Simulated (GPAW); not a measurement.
# Na3P (P6_3/mmc): G0W0 with GPAW, start to end, part 2 of 2

How does a plane-wave GW calculation on Na3P (P6_3/mmc) run from the first input to the gap?

GPAW 26.7.0; LDA and many-body steps on it, plane waves. Known limits of the many-body steps: not at the basis limit; coarse k mesh.

So far. Step 3 (Bands along the symmetry lines): The gap is 0.334 eV, as in the run before at this level. Step 4 (Empty states on the mesh, 3×3×1 mesh, 645 bands): On this mesh the gap is 0.334 eV.

### Step 5. Screening and self-energy, 3×3×1 mesh, 295 bands, screening to 78 eV

G0W0 replaces the xc potential by the self-energy, built once from these orbitals. Only a window of levels is corrected, while the sums run over the empty bands that the input names.

This step: G0W0 on LDA, plane waves, PAW.

Contents of run.py:

```python
import json
import numpy as np
from gpaw.mpi import world
from gpaw.response.g0w0 import G0W0

gw = G0W0('full.gpw',
    filename='gw',
    kpts=[0],
    bands=(24, 28),
    ecut=78,
    nbands=295,
    integrate_gamma='WS',
    ppa=True)
gw.calculate()
res = {mode: {k: v for k, v in r.items() if k != 'sigma_eskwn'}
       for mode, r in gw.all_results.items()}

if world.rank == 0:
    with open('result.json', 'w') as f:
        json.dump(res, f, default=lambda x: x.tolist())
```

Run with:

```sh
$ mpirun -n 4 gpaw python run.py
```

Numbers of over 12 decimals in the logs are rounded to 6 here.

Log:

```text
Using integrator: PointIntegrator
FrequencyGridDescriptor(from 0.000+0.000j to 0.000+27.211j eV, 2 points)
Nonperiodic BCs:  [False False False]
Using integrator: PointIntegrator
FrequencyGridDescriptor(from 0.000+0.000j to 0.000+27.211j eV, 2 points)
Nonperiodic BCs:  [False False False]
  ___  _ _ _
 |   || | | |
 | | || | | |
 |__ ||_____|
 |___|

BZ k-points: Symmetries present (total): 12

  [... matrices ...]
9 k-points: 3 x 3 x 1 Monkhorst-Pack grid
3 k-points in the irreducible part of the Brillouin zone
       k-points in crystal coordinates                weights
   0:     0.00000000    0.00000000    0.00000000          1/9
   1:     0.33333333    0.00000000    0.00000000          6/9
   2:     0.33333333    0.33333333    0.00000000          2/9

Distributing spins, k-points and bands (1 x 1 x 4) over 4 processes
Number of blocks: 1

Quasi particle states:
k-points (IBZ indices): [0]
Band range: (24, 28)
  [... matrices ...]
Computational parameters:
Plane wave cut-off: 78 eV
Number of bands: 295
Coulomb cutoff: None
Broadening: 0.1 eV

fxc modes: GW
Kernel: RPA
Using Godby-Needs plasmon-pole approximation:
  Fitting energy: i*E0, E0 = 1.000 Hartree
Summing all q:

Calculating screened Coulomb potential
No Coulomb truncation
FrequencyGridDescriptor(from 0.000+0.000j to 0.000+27.211j eV, 2 points)
Removing empty qpoint cache files...

Calculating chi0 body with:
    Ground state adapter containing:
    Number of spins: 1
    Number of kpoints: 9
    Number of irreducible kpoints: 3
    Number of completely occupied states: 26
    Number of partially occupied states: 26
    Occupied states memory: 11.157990 M / cpu

    Linear response parametrization:
    q_c: [0.0, 0.0, 0.0]
    Number of frequency points: 2
    Planewave cutoff: 78.0
    Number of bands: 295
    Number of planewaves: 301
    Broadening (eta): 1e-06
    comm.size: 4
    kncomm.size: 4
    blockcomm.size: 1

    Memory estimate of potentially large arrays:
        chi0_wGG: 2.764923 M / cpu
Integrating chi0 body.

Symmetries of q_c:
    Direct symmetries (Uq -> q): 12
    Indirect symmetries (TUq -> q): 0
In total 12 allowed symmetries.

  [... matrices ...]
3 groups of equivalent kpoints. 66.666667% reduction.

Integral kind: response function
Integrating chi0 head and wings.

Symmetries of q_c:
    Direct symmetries (Uq -> q): 12
    Indirect symmetries (TUq -> q): 0
In total 12 allowed symmetries.

  [... matrices ...]
3 groups of equivalent kpoints. 66.666667% reduction.

Integral kind: response function wings

Calculating chi0 body with:
    Ground state adapter containing:
    Number of spins: 1
    Number of kpoints: 9
    Number of irreducible kpoints: 3
    Number of completely occupied states: 26
    Number of partially occupied states: 26
    Occupied states memory: 11.157990 M / cpu

[... the further q-points ...]

Results:
f:      Occupation numbers
eps:     KS-eigenvalues [eV]
vxc:     KS vxc [eV]
exx:     Exact exchange [eV]
sigma:   Self-energies [eV]
dsigma:  Self-energy derivatives
Z:       Renormalization factors
qp:      QP-energies [eV]

k-point 0 (0): (0.000, 0.000, 0.000)                GW
band       f     eps     vxc     exx   sigma  dsigma       Z      qp
                                                                   GW
  24   1.000   1.002 -12.122 -14.129   1.568  -0.375   0.727   0.683
  25   1.000   1.002 -12.122 -14.129   1.568  -0.375   0.727   0.683
  26   0.000   1.336  -9.025  -5.603  -3.170  -0.302   0.768   1.530
  27   0.000   3.291  -9.739  -5.552  -3.676  -0.299   0.770   3.685
```

Wall time 32 s (4 MPI ranks of Arm Neoverse V1, shared host); peak memory 1.6 GiB; 2.1 min of CPU time.

This step gave:

```yaml
g0w0_gap_on_the_points_computed: 0.8467 eV
least_direct_g0w0_gap_on_the_computed_points: 0.8467 eV
z_at_the_valence_top: 0.7270
z_at_the_conduction_bottom: 0.7680
starting_gap_on_the_mesh: 0.3344 eV
k_of_the_valence_top: 0, 0, 0
k_of_the_conduction_bottom: 0, 0, 0
```

The gap on the mesh goes from 0.33 eV to 0.85 eV, a correction of +0.51 eV.

Limits: finite bands, cutoff and mesh; coarse k mesh. v1 is the top filled band, c1 the lowest empty one. The levels before and after the correction (eV, zero at the valence-band top of each column):

```tsv
	conduction bottom	valence top
Kohn-Sham	0.33	0.00
G0W0	0.85	0.00
```

```tsv
	level	energy (eV)
Kohn-Sham	Γ v2-v1	0.000
Kohn-Sham	Γ c1	0.334
Kohn-Sham	Γ c2	2.290
G0W0	Γ v2-v1	0.000
G0W0	Γ c1	0.847
G0W0	Γ c2	3.002
```

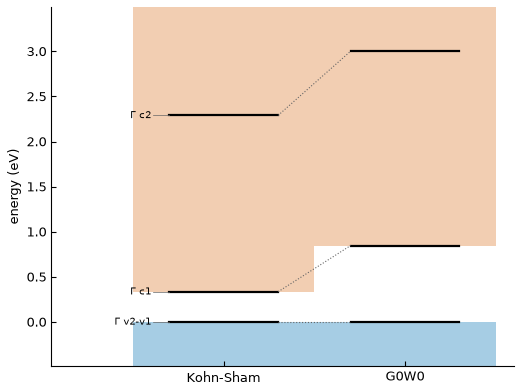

Levels before and after the correction. Shaded: valence and conduction bands.

### Step 6. Where the time went

Times are wall times on the hardware named with each run, good to a factor of about two.

```tsv
step	time	share	memory (GiB)
ground state	20 s	13 %	0.86
bands along the symmetry lines	34 s	22 %	1.1
empty states on the mesh	68 s	44 %	3.8
screening and self-energy	32 s	21 %	1.6
```

### Step 7. Results

```json
{"LDA gap": "0.33 eV, direct", "G0W0 gap on the mesh": "0.85 eV", "GW settings": "3×3×1 mesh, 295 bands, screening to 78 eV, Godby-Needs plasmon pole", "known limits": "not at the basis limit; coarse k mesh"}
```

G0W0 moves the gap on the mesh from 0.33 eV to 0.85 eV (+0.51 eV), with Z of 0.73 and 0.77 at the edges. Only 1 of the mesh's irreducible points was corrected, so a valley elsewhere could overtake. The dearest step here is «empty states on the mesh». Bands and cutoff are finite, so the gap is not at the basis limit. The miss can reach some tenths of an eV and take either sign; the mesh is an error of its own. These stock PAW sets were not made for GW. In the G0W0 run levels were corrected at 1 k point alone, so a gap called «on the mesh» is the least over those, and an edge elsewhere would be missed. The 3×3×1 mesh is coarse for this cell, which bears on the long-range parts of exchange and screening. Mesh or cutoff lie under what a gap needs, so these runs test behaviour and cost; their gaps are not to be quoted.

[Paths, hosts, dates, memory and timing lines, banners, echoed tables and standing remarks are left out of the program output.]

[Logs are printed without paths, hosts, clocks, repeated set-up lines and the standing remarks that a program may print on its own settings, such as how far it seeks lower states.]

[Runs of the session that timed out or met a known fault of the program may be left out.]

[Hosts, paths, dates, database ids (printed as entryN), source tags and the programs' standing remarks are cut or masked in the printed files.]
